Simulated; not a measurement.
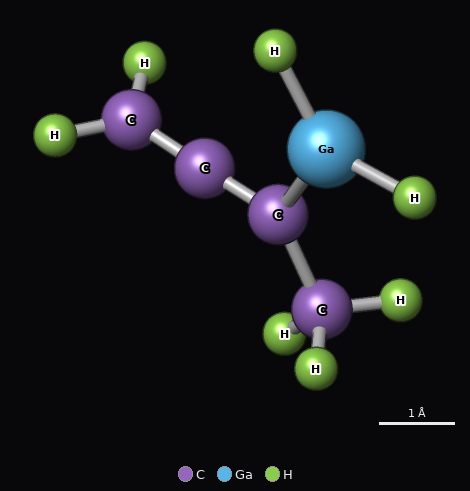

The starting structure (ball-and-stick view, seen at a tilt). Sticks mark near contacts. Bond lengths as drawn: C–C 1.30 to 1.51 Å, C–Ga 1.96 Å, C–H 1.08 to 1.09 Å and Ga–H 1.56 to 1.57 Å.

## C4H7Ga: molecular dynamics (part 1 of 2)

System: C4H7Ga.
Method: RKS r2SCAN/def2-SVP.

The geometry comes from this level: PBE0-D4/def2-TZVP.

The input
```yaml
crystal:
  periodic: [false, false, false]
  atoms:
    - {symbol: C, position_ang: [-0.791534, 2.044728, -0.795041]}
    - {symbol: C, position_ang: [-0.321723, 0.932337, -0.303884]}
    - {symbol: C, position_ang: [0.128265, -0.201815, 0.153613]}
    - {symbol: C, position_ang: [0.976921, -0.313390, 1.393378]}
    - {symbol: Ga, position_ang: [-0.401287, -1.751334, -0.921806]}
    - {symbol: H, position_ang: [-1.758636, 2.429273, -0.489167]}
    - {symbol: H, position_ang: [-0.226855, 2.620970, -1.520186]}
    - {symbol: H, position_ang: [1.942297, -0.772663, 1.164416]}
    - {symbol: H, position_ang: [1.160755, 0.663118, 1.845740]}
    - {symbol: H, position_ang: [0.495135, -0.951608, 2.138920]}
    - {symbol: H, position_ang: [-1.284987, -1.519943, -2.192234]}
    - {symbol: H, position_ang: [0.081639, -3.179663, -0.473740]}
basis:
  gaussian: {orbitals: def2-SVP}
hamiltonian: {xc: {name: r2SCAN}}
md: {timestep: 0.5 fs, n_steps: 30, ensemble: nvt_langevin, temperature: 300, initial_velocities: maxwell_boltzmann, friction: 0.01, seed: 849}
```

Run as:
```bash
dft run in.yaml --threads 4 --pin off --events-out ev --progress --plain --max-ram 10444MiB
```

Log
```
Functional definition: r2SCAN
  name "r2SCAN"
  cite "Furness, Kaplan, Ning, Perdew & Sun, J. Phys. Chem. Lett. 11, 8208 (2020) doi:10.1021/acs.jpclett.0c02405"
  cite "Furness, Kaplan, Ning, Perdew & Sun, J. Phys. Chem. Lett. 11, 9248 (2020) doi:10.1021/acs.jpclett.0c03077"
  parent r2scan
  parameter k0 = 0.174
  parameter k1 = 0.065
  parameter a1 = 4.9479
  exchange = r2scan_x(k0 = k0, k1 = k1, a1 = a1)
  correlation = r2scan_c
1393 factors; their error is unknown
mean field evaluation 1: about -56615.9141 eV, gradient 6.2e1 eV
mean field evaluation 2: about -56593.1747 eV, gradient 1.1e2 eV
mean field evaluation 4: about -56625.1658 eV, gradient 1.0e1 eV
mean field evaluation 8: about -56625.4489 eV, gradient 2.1e-1 eV
mean field evaluation 16: about -56625.3884 eV, gradient 2.1e-3 eV
mean field -56625.38842340 eV, -2080.9446424932 hartree, gradient 1.5e-5 eV, S^2 0.000000; 0 other end points of the search recorded, 0 dependent functions left out
the calculation of the forces begins
reference -56625.38843630 eV, -2080.9446429673 hartree; 31, 31 occupied and 92, 92 virtual orbitals, 1393 factors
md step     0: t =     0.00 fs  T =   275.0 K  F+E_penalty+E_count = -56625.38842340 eV  E_kin = 0.426558 eV  (31 SCF iters)
these checks for a lower state are left out or cut short: starts, cluster_reference, orbital_swaps, neighbouring_geometries, increment
1393 factors; their error is unknown
mean field -56625.37261697 eV, -2080.9440616176 hartree, gradient 1.9e-5 eV, S^2 0.000000; 0 other end points of the search recorded, 0 dependent functions left out
the calculation of the forces begins
reference -56625.37262986 eV, -2080.9440620911 hartree; 31, 31 occupied and 92, 92 virtual orbitals, 1393 factors
md step     1: t =     0.50 fs  T =   266.3 K  F+E_penalty+E_count = -56625.37261697 eV  E_kin = 0.413098 eV  (32 SCF iters)
[... from here on the SCF iterations and repeated set-up lines of each step are left out, up to the last step ...]
md step     2: t =     1.00 fs  T =   236.6 K  F+E_penalty+E_count = -56625.35047285 eV  E_kin = 0.367062 eV  (33 SCF iters)
md step     3: t =     1.50 fs  T =   228.6 K  F+E_penalty+E_count = -56625.32851859 eV  E_kin = 0.354608 eV  (33 SCF iters)
md step     4: t =     2.00 fs  T =   229.5 K  F+E_penalty+E_count = -56625.31370163 eV  E_kin = 0.355987 eV  (32 SCF iters)
md step     5: t =     2.50 fs  T =   221.5 K  F+E_penalty+E_count = -56625.31111033 eV  E_kin = 0.343524 eV  (32 SCF iters)
md step     6: t =     3.00 fs  T =   224.8 K  F+E_penalty+E_count = -56625.31699331 eV  E_kin = 0.348680 eV  (32 SCF iters)
md step     7: t =     3.50 fs  T =   243.4 K  F+E_penalty+E_count = -56625.32379982 eV  E_kin = 0.377493 eV  (32 SCF iters)
md step     8: t =     4.00 fs  T =   243.9 K  F+E_penalty+E_count = -56625.32597933 eV  E_kin = 0.378268 eV  (33 SCF iters)
md step     9: t =     4.50 fs  T =   230.5 K  F+E_penalty+E_count = -56625.31901233 eV  E_kin = 0.357483 eV  (33 SCF iters)
md step    10: t =     5.00 fs  T =   214.8 K  F+E_penalty+E_count = -56625.30234292 eV  E_kin = 0.333168 eV  (32 SCF iters)
md step    11: t =     5.50 fs  T =   206.2 K  F+E_penalty+E_count = -56625.27804190 eV  E_kin = 0.319827 eV  (33 SCF iters)
md step    12: t =     6.00 fs  T =   208.7 K  F+E_penalty+E_count = -56625.25184840 eV  E_kin = 0.323689 eV  (34 SCF iters)
md step    13: t =     6.50 fs  T =   193.0 K  F+E_penalty+E_count = -56625.22893508 eV  E_kin = 0.299305 eV  (32 SCF iters)
md step    14: t =     7.00 fs  T =   196.4 K  F+E_penalty+E_count = -56625.21391197 eV  E_kin = 0.304651 eV  (32 SCF iters)
md step    15: t =     7.50 fs  T =   199.1 K  F+E_penalty+E_count = -56625.21165344 eV  E_kin = 0.308861 eV  (32 SCF iters)
md step    16: t =     8.00 fs  T =   200.5 K  F+E_penalty+E_count = -56625.22009762 eV  E_kin = 0.311049 eV  (33 SCF iters)
md step    17: t =     8.50 fs  T =   210.8 K  F+E_penalty+E_count = -56625.23664240 eV  E_kin = 0.327023 eV  (33 SCF iters)
md step    18: t =     9.00 fs  T =   224.3 K  F+E_penalty+E_count = -56625.25836102 eV  E_kin = 0.347956 eV  (33 SCF iters)
md step    19: t =     9.50 fs  T =   248.4 K  F+E_penalty+E_count = -56625.27931687 eV  E_kin = 0.385296 eV  (33 SCF iters)
md step    20: t =    10.00 fs  T =   263.0 K  F+E_penalty+E_count = -56625.29288567 eV  E_kin = 0.408018 eV  (32 SCF iters)
md step    21: t =    10.50 fs  T =   264.6 K  F+E_penalty+E_count = -56625.29512127 eV  E_kin = 0.410444 eV  (32 SCF iters)
md step    22: t =    11.00 fs  T =   258.4 K  F+E_penalty+E_count = -56625.28765501 eV  E_kin = 0.400750 eV  (32 SCF iters)
md step    23: t =    11.50 fs  T =   259.5 K  F+E_penalty+E_count = -56625.27584968 eV  E_kin = 0.402544 eV  (32 SCF iters)
md step    24: t =    12.00 fs  T =   273.6 K  F+E_penalty+E_count = -56625.26252917 eV  E_kin = 0.424396 eV  (33 SCF iters)
md step    25: t =    12.50 fs  T =   270.8 K  F+E_penalty+E_count = -56625.25165089 eV  E_kin = 0.420049 eV  (32 SCF iters)
md step    26: t =    13.00 fs  T =   254.9 K  F+E_penalty+E_count = -56625.24886900 eV  E_kin = 0.395408 eV  (33 SCF iters)
md step    27: t =    13.50 fs  T =   253.0 K  F+E_penalty+E_count = -56625.25582121 eV  E_kin = 0.392401 eV  (33 SCF iters)
md step    28: t =    14.00 fs  T =   266.8 K  F+E_penalty+E_count = -56625.26811154 eV  E_kin = 0.413787 eV  (32 SCF iters)
md step    29: t =    14.50 fs  T =   280.4 K  F+E_penalty+E_count = -56625.28049475 eV  E_kin = 0.434959 eV  (33 SCF iters)
these checks for a lower state are left out or cut short: starts, cluster_reference, orbital_swaps, neighbouring_geometries, increment
1393 factors; their error is unknown
mean field -56625.28780559 eV, -2080.9409448567 hartree, gradient 2.1e-5 eV, S^2 0.000000; 0 other end points of the search recorded, 0 dependent functions left out
the calculation of the forces begins
reference -56625.28781858 eV, -2080.9409453343 hartree; 31, 31 occupied and 92, 92 virtual orbitals, 1393 factors
1393 factors; their error is unknown
mean field evaluation 256: about -56625.2878 eV, gradient 2.5e-5 eV
mean field -56625.28780559 eV, -2080.9409448567 hartree, gradient 2.5e-5 eV, S^2 0.000000; 1 other end points of the search recorded, 0 dependent functions left out
the calculation of the forces begins
reference -56625.28781858 eV, -2080.9409453343 hartree; 31, 31 occupied and 92, 92 virtual orbitals, 1393 factors
md step    30: t =    15.00 fs  T =   287.6 K  F+E_penalty+E_count = -56625.28780559 eV  E_kin = 0.446114 eV  (33 SCF iters)
```

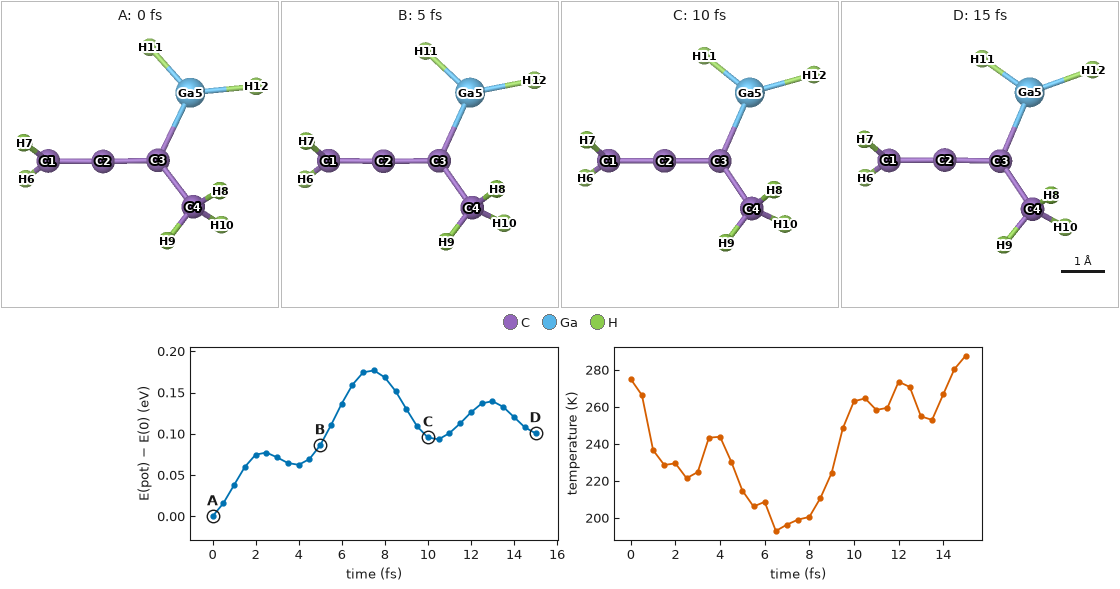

Frames of the molecular dynamics (ball-and-stick, seen at a tilt) above the curves, on which the letters mark them. The trajectory kept here has 31 frames over 15 fs. The temperature starts at 275 K, ranges from 193 to 288 K and averages 251 K over the second half. The potential energy ends 0.101 eV above its first value. After an unweighted best fit of the last frame on the first, the root-mean-square displacement is 0.19 Å, and H12 has moved furthest (0.37 Å).

```
Total energy: -56625.28781858 eV, -2080.9409453343 hartree
Atom 0 at    -0.890768     1.992679    -0.758853 Å, force     0.107332    -0.462119    -0.135939 eV/Å
Atom 1 at    -0.366875     0.869033    -0.297795 Å, force    -0.288324     0.381208     0.113727 eV/Å
Atom 2 at     0.129347    -0.250649     0.200859 Å, force     0.031222     0.309526     0.123205 eV/Å
Atom 3 at     1.022557    -0.235227     1.426060 Å, force    -1.117726     0.916620     0.317653 eV/Å
Atom 4 at    -0.361946    -1.753460    -0.931517 Å, force    -0.129187    -0.441891    -0.171011 eV/Å
Atom 5 at    -1.885841     2.349864    -0.455991 Å, force     0.130047    -0.118877     0.091666 eV/Å
Atom 6 at    -0.392782     2.566681    -1.551105 Å, force     0.065142    -0.003211     0.096490 eV/Å
Atom 7 at     2.032514    -0.431929     1.138286 Å, force     1.184487    -0.234914    -0.163489 eV/Å
Atom 8 at     0.965108     0.752927     1.929829 Å, force     0.220099    -0.165111    -0.260647 eV/Å
Atom 9 at     0.733003    -0.948727     2.198539 Å, force    -0.145754    -0.517930     0.005157 eV/Å
Atom 10 at    -1.460537    -1.348456    -1.960706 Å, force    -0.047677    -0.073061    -0.146881 eV/Å
Atom 11 at     0.197664    -3.245248    -0.891068 Å, force    -0.009660     0.409760     0.130068 eV/Å
Dipole moment:     0.100884     0.088111     0.135861 e Å
```

Trajectory as extended XYZ (Å, eV, eV/Å), 31 frames, from step=0 to step=30
```
12
Properties=species:S:1:pos:R:3:forces:R:3 step=0 time_fs=0.0 energy=-56625.38842 temperature=275.0
C    -0.7915    2.0447   -0.7950   -0.1010   0.2602  -0.1026
C    -0.3217    0.9323   -0.3039   -0.0895   0.1579  -0.1035
C     0.1283   -0.2018    0.1536    0.1874  -0.7248   0.1455
C     0.9769   -0.3134    1.3934   -0.0602  -0.0180  -0.0939
Ga   -0.4013   -1.7513   -0.9218   -0.0067  -0.0590  -0.0276
H    -1.7586    2.4293   -0.4892   -0.3595   0.1603   0.0995
H    -0.2269    2.6210   -1.5202    0.1933   0.2289  -0.2732
H     1.9423   -0.7727    1.1644    0.2752  -0.1377  -0.0457
H     1.1608    0.6631    1.8457    0.0624   0.2692   0.1424
H     0.4951   -0.9516    2.1389   -0.1186  -0.1869   0.2197
H    -1.2850   -1.5199   -2.1922    0.0318   0.0023   0.0500
H     0.0816   -3.1797   -0.4737   -0.0146   0.0477  -0.0105
12
Properties=species:S:1:pos:R:3:forces:R:3 step=1 time_fs=0.5 energy=-56625.37262 temperature=266.3
C    -0.7960    2.0424   -0.7934   -0.0092  -0.0592   0.0621
C    -0.3232    0.9309   -0.3040   -0.0772   0.0233  -0.0321
C     0.1285   -0.2036    0.1558    0.0904  -0.5803   0.0505
C     0.9761   -0.3099    1.3935   -0.0912   0.2953  -0.0621
Ga   -0.4000   -1.7512   -0.9222   -0.0735   0.0033  -0.0939
H    -1.7551    2.4242   -0.4880   -0.6335   0.2701   0.1810
H    -0.2323    2.6072   -1.5119    0.3894   0.4755  -0.5555
H     1.9357   -0.7604    1.1565    0.5077  -0.2504  -0.0726
H     1.1653    0.6728    1.8454   -0.0149   0.0672   0.0779
H     0.5011   -0.9541    2.1325   -0.1661  -0.2315   0.3410
H    -1.2954   -1.5086   -2.1880    0.0720  -0.0130   0.0975
H     0.0827   -3.1795   -0.4885    0.0061  -0.0003   0.0062
12
Properties=species:S:1:pos:R:3:forces:R:3 step=2 time_fs=1.0 energy=-56625.35047 temperature=236.6
C    -0.8005    2.0401   -0.7918    0.0466  -0.3090   0.1992
C    -0.3245    0.9297   -0.3042   -0.0505  -0.1483   0.0529
C     0.1289   -0.2058    0.1579   -0.0179  -0.4059  -0.0509
C     0.9752   -0.3065    1.3938   -0.1155   0.5446  -0.0048
Ga   -0.3986   -1.7512   -0.9227   -0.1348   0.0603  -0.1516
H    -1.7539    2.4191   -0.4865   -0.8377   0.3558   0.2397
H    -0.2370    2.5943   -1.5059    0.5486   0.6840  -0.7902
H     1.9300   -0.7494    1.1492    0.7110  -0.3430  -0.0978
H     1.1698    0.6823    1.8452   -0.0906  -0.1237   0.0213
H     0.5072   -0.9582    2.1272   -0.1925  -0.2417   0.4239
H    -1.3054   -1.4982   -2.1834    0.1074  -0.0268   0.1370
H     0.0842   -3.1793   -0.5030    0.0261  -0.0462   0.0214
12
Properties=species:S:1:pos:R:3:forces:R:3 step=3 time_fs=1.5 energy=-56625.32852 temperature=228.6
C    -0.8051    2.0380   -0.7904    0.1122  -0.4814   0.2792
C    -0.3259    0.9288   -0.3041   -0.0193  -0.3280   0.1388
C     0.1294   -0.2081    0.1599   -0.1314  -0.2218  -0.1513
C     0.9745   -0.3031    1.3941   -0.1432   0.6923   0.0813
Ga   -0.3972   -1.7512   -0.9231   -0.1827   0.1054  -0.1970
H    -1.7544    2.4147   -0.4847   -0.9891   0.4228   0.2803
H    -0.2400    2.5834   -1.5019    0.6459   0.8287  -0.9460
H     1.9253   -0.7396    1.1419    0.8741  -0.4103  -0.1146
H     1.1736    0.6907    1.8452   -0.1565  -0.2836  -0.0217
H     0.5131   -0.9643    2.1233   -0.1865  -0.2049   0.4508
H    -1.3145   -1.4883   -2.1782    0.1350  -0.0392   0.1666
H     0.0870   -3.1799   -0.5180    0.0414  -0.0801   0.0336
12
Properties=species:S:1:pos:R:3:forces:R:3 step=4 time_fs=2.0 energy=-56625.31370 temperature=229.5
C    -0.8098    2.0358   -0.7889    0.1951  -0.5556   0.2822
C    -0.3272    0.9276   -0.3039   -0.0010  -0.4681   0.2074
C     0.1302   -0.2104    0.1620   -0.2448  -0.0513  -0.2429
C     0.9738   -0.2996    1.3945   -0.1367   0.7402   0.1909
Ga   -0.3958   -1.7512   -0.9236   -0.2207   0.1361  -0.2352
H    -1.7568    2.4116   -0.4826   -1.0609   0.4567   0.2961
H    -0.2416    2.5753   -1.5005    0.6559   0.8818  -0.9874
H     1.9222   -0.7308    1.1338    0.9721  -0.4439  -0.1137
H     1.1773    0.6983    1.8458   -0.2170  -0.4211  -0.0569
H     0.5192   -0.9721    2.1210   -0.1518  -0.1241   0.4257
H    -1.3229   -1.4781   -2.1728    0.1587  -0.0515   0.1916
H     0.0906   -3.1815   -0.5337    0.0512  -0.0993   0.0421
12
Properties=species:S:1:pos:R:3:forces:R:3 step=5 time_fs=2.5 energy=-56625.31111 temperature=221.5
C    -0.8144    2.0336   -0.7874    0.2524  -0.4881   0.2017
C    -0.3283    0.9261   -0.3038    0.0076  -0.5726   0.2625
C     0.1314   -0.2127    0.1641   -0.3584   0.1014  -0.3284
C     0.9729   -0.2959    1.3950   -0.0750   0.6649   0.3030
Ga   -0.3944   -1.7513   -0.9240   -0.2519   0.1573  -0.2672
H    -1.7623    2.4103   -0.4794   -0.9981   0.4353   0.2693
H    -0.2416    2.5706   -1.5022    0.5617   0.8305  -0.8941
H     1.9208   -0.7233    1.1258    0.9906  -0.4388  -0.0922
H     1.1808    0.7043    1.8467   -0.2676  -0.5081  -0.0752
H     0.5256   -0.9809    2.1202   -0.0993  -0.0091   0.3591
H    -1.3309   -1.4681   -2.1672    0.1800  -0.0632   0.2133
H     0.0946   -3.1836   -0.5496    0.0579  -0.1095   0.0483
12
Properties=species:S:1:pos:R:3:forces:R:3 step=6 time_fs=3.0 energy=-56625.31699 temperature=224.8
C    -0.8187    2.0313   -0.7860    0.2486  -0.2798   0.0633
C    -0.3294    0.9248   -0.3035    0.0187  -0.6746   0.3121
C     0.1327   -0.2149    0.1662   -0.4717   0.2479  -0.4138
C     0.9721   -0.2920    1.3957    0.0370   0.5252   0.3914
Ga   -0.3931   -1.7514   -0.9243   -0.2781   0.1759  -0.2946
H    -1.7711    2.4106   -0.4749   -0.7886   0.3569   0.1932
H    -0.2394    2.5687   -1.5065    0.3792   0.6963  -0.6908
H     1.9212   -0.7163    1.1177    0.9446  -0.4076  -0.0511
H     1.1837    0.7090    1.8478   -0.3085  -0.5566  -0.0822
H     0.5315   -0.9890    2.1199   -0.0431   0.1057   0.2864
H    -1.3388   -1.4587   -2.1610    0.1980  -0.0731   0.2310
H     0.0987   -3.1860   -0.5663    0.0639  -0.1163   0.0550
12
Properties=species:S:1:pos:R:3:forces:R:3 step=7 time_fs=3.5 energy=-56625.32380 temperature=243.4
C    -0.8228    2.0288   -0.7848    0.1907   0.0153  -0.1002
C    -0.3304    0.9237   -0.3029    0.0373  -0.7899   0.3637
C     0.1341   -0.2172    0.1685   -0.5860   0.3977  -0.5024
C     0.9715   -0.2879    1.3964    0.2176   0.3342   0.4422
Ga   -0.3920   -1.7515   -0.9246   -0.2991   0.1972  -0.3160
H    -1.7827    2.4112   -0.4700   -0.4796   0.2420   0.0822
H    -0.2352    2.5684   -1.5120    0.1457   0.5195  -0.4282
H     1.9242   -0.7094    1.1091    0.8191  -0.3434   0.0160
H     1.1857    0.7128    1.8491   -0.3383  -0.5732  -0.0808
H     0.5379   -0.9960    2.1199    0.0103   0.2080   0.2179
H    -1.3466   -1.4499   -2.1542    0.2108  -0.0807   0.2423
H     0.1029   -3.1881   -0.5837    0.0713  -0.1266   0.0633
12
Properties=species:S:1:pos:R:3:forces:R:3 step=8 time_fs=4.0 energy=-56625.32598 temperature=243.9
C    -0.8268    2.0261   -0.7836    0.1130   0.3388  -0.2717
C    -0.3312    0.9224   -0.3022    0.0429  -0.8790   0.4055
C     0.1353   -0.2194    0.1707   -0.6806   0.5231  -0.5778
C     0.9712   -0.2836    1.3969    0.4642   0.0687   0.4439
Ga   -0.3907   -1.7517   -0.9249   -0.3157   0.2209  -0.3297
H    -1.7963    2.4120   -0.4656   -0.1267   0.1102  -0.0414
H    -0.2297    2.5689   -1.5182   -0.1085   0.3269  -0.1435
H     1.9302   -0.7031    1.1007    0.6114  -0.2443   0.1032
H     1.1867    0.7148    1.8500   -0.3523  -0.5334  -0.0600
H     0.5452   -1.0023    2.1202    0.0543   0.2977   0.1546
H    -1.3543   -1.4421   -2.1464    0.2170  -0.0857   0.2444
H     0.1077   -3.1893   -0.6008    0.0810  -0.1438   0.0725
12
Properties=species:S:1:pos:R:3:forces:R:3 step=9 time_fs=4.5 energy=-56625.31901 temperature=230.5
C    -0.8308    2.0234   -0.7823    0.0255   0.6425  -0.4276
C    -0.3320    0.9210   -0.3014    0.0326  -0.9294   0.4299
C     0.1362   -0.2213    0.1726   -0.7449   0.6107  -0.6268
C     0.9710   -0.2795    1.3976    0.7443  -0.2316   0.4026
Ga   -0.3895   -1.7519   -0.9252   -0.3258   0.2306  -0.3355
H    -1.8106    2.4131   -0.4617    0.2233  -0.0222  -0.1604
H    -0.2248    2.5694   -1.5250   -0.3473   0.1463   0.1248
H     1.9386   -0.6974    1.0931    0.3469  -0.1268   0.2037
H     1.1869    0.7162    1.8500   -0.3572  -0.4651  -0.0238
H     0.5524   -1.0078    2.1207    0.0963   0.3827   0.0932
H    -1.3618   -1.4357   -2.1381    0.2186  -0.0882   0.2404
H     0.1129   -3.1909   -0.6174    0.0877  -0.1495   0.0794
12
Properties=species:S:1:pos:R:3:forces:R:3 step=10 time_fs=5.0 energy=-56625.30234 temperature=214.8
C    -0.8347    2.0209   -0.7811   -0.0500   0.8974  -0.5605
C    -0.3329    0.9193   -0.3006    0.0035  -0.9269   0.4324
C     0.1368   -0.2229    0.1743   -0.7796   0.6582  -0.6447
C     0.9711   -0.2753    1.3984    1.0034  -0.5467   0.3459
Ga   -0.3883   -1.7521   -0.9256   -0.3261   0.2221  -0.3314
H    -1.8243    2.4146   -0.4586    0.5359  -0.1446  -0.2624
H    -0.2212    2.5701   -1.5318   -0.5545  -0.0146   0.3619
H     1.9478   -0.6926    1.0856    0.0734  -0.0071   0.3093
H     1.1868    0.7178    1.8495   -0.3547  -0.3890   0.0170
H     0.5586   -1.0127    2.1222    0.1447   0.4780   0.0196
H    -1.3689   -1.4296   -2.1294    0.2160  -0.0905   0.2309
H     0.1183   -3.1936   -0.6331    0.0879  -0.1363   0.0819
```

The run behind this (12 atoms in its input) took 81 s of wall time on 4 threads of Arm Neoverse V2. The host was shared, so the time is rough. The program was a development build.
